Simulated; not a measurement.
# How the atoms sit in YbBi₂IO₄

YbBi₂IO₄ (space group P4/mmm, No. 123), with a = 3.874 Å and c = 9.495 Å. Cell and atoms were relaxed with PBEsol.

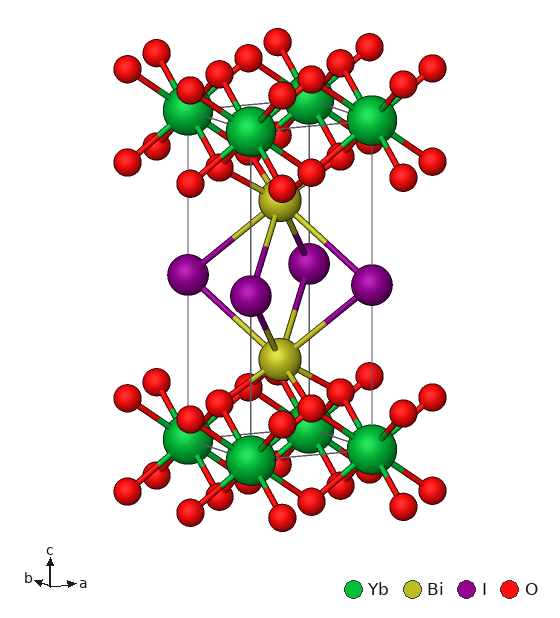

The frame is the conventional cell. Atoms beyond the cell are drawn where they complete the neighbours of those inside.

**By how many O atoms is Yb surrounded, and in which shape?** Eight O, at the corners of a cube, 2.36 Å away.

**How many I or O atoms surround each Bi, and how are they arranged?** Four O and four I, at the corners of a distorted square antiprism, four at 2.23 Å and four at 3.57 Å.

The run (cell relaxation, PBEsol, spin-polarised, YbBi2IO4, 8 atoms, k-mesh 6×6×4, cutoff 420 eV) took 54 s on 8 threads of Arm Neoverse V2, shared host.
